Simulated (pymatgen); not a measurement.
# VPO₅ seen with X-rays and with neutrons

VPO₅ (space group C2/m, No. 12), with a = 8.771 Å, b = 6.198 Å, c = 6.205 Å and β = 105.2° (computed by DFT). Both patterns were computed from this one structure by kinematic theory, for Mo Kα₁ radiation (0.7093 Å) and neutrons of 2.0775 Å (nuclear scattering alone). The axis Q = 4π sin θ/λ doesn’t depend on the wavelength, so lines of the same planes stand at the same place.

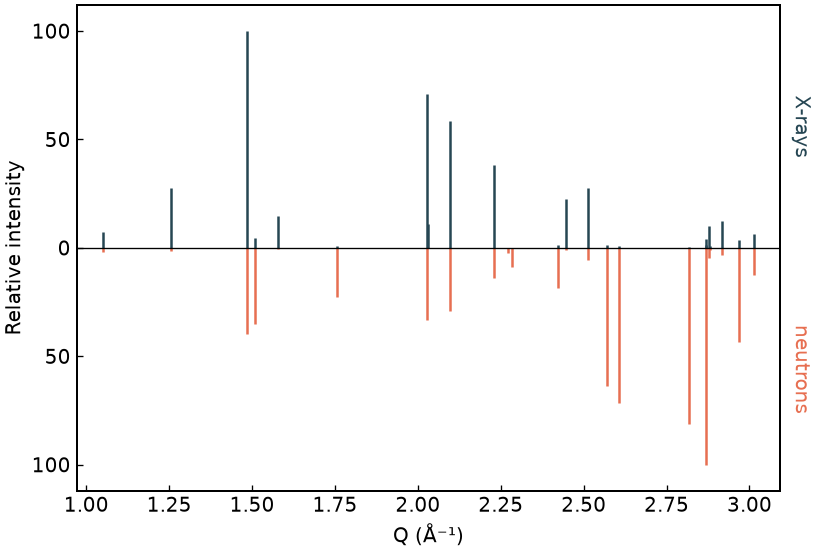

In the range that both cover, (200) (d = 4.233 Å) is the strongest line with X-rays and (221) (d = 2.190 Å) with neutrons. (221) goes from 1 % with X-rays to 100 % with neutrons. (200) goes from 100 % with X-rays to 40 % with neutrons. X-rays scatter from electrons, so V with 23 of them outweighs O with 8, and the atoms' scattering falls off towards high Q. Neutrons scatter from nuclei, without such a fall-off, and with scattering lengths that have nothing to do with the number of electrons: −0.4 fm for V, 5.1 fm for P and 5.8 fm for O. The negative sign of V means a phase opposite to that of the other nuclei. The X-ray pattern was computed with B factors of 1.3 to 1.6 Å², the neutron pattern with the atoms at rest. Both patterns are scaled to their strongest line in the range shown, and some weak lines are left out. Whether VPO₅ takes this structure at room conditions isn't tested here.

Wall times of the underlying runs (pymatgen, VPO5), all on 1 thread of Arm Neoverse V1, shared host:

| run | wall time |
| --- | --- |
| X-ray powder pattern | 1.5 s |
| neutron powder pattern | 1.5 s |
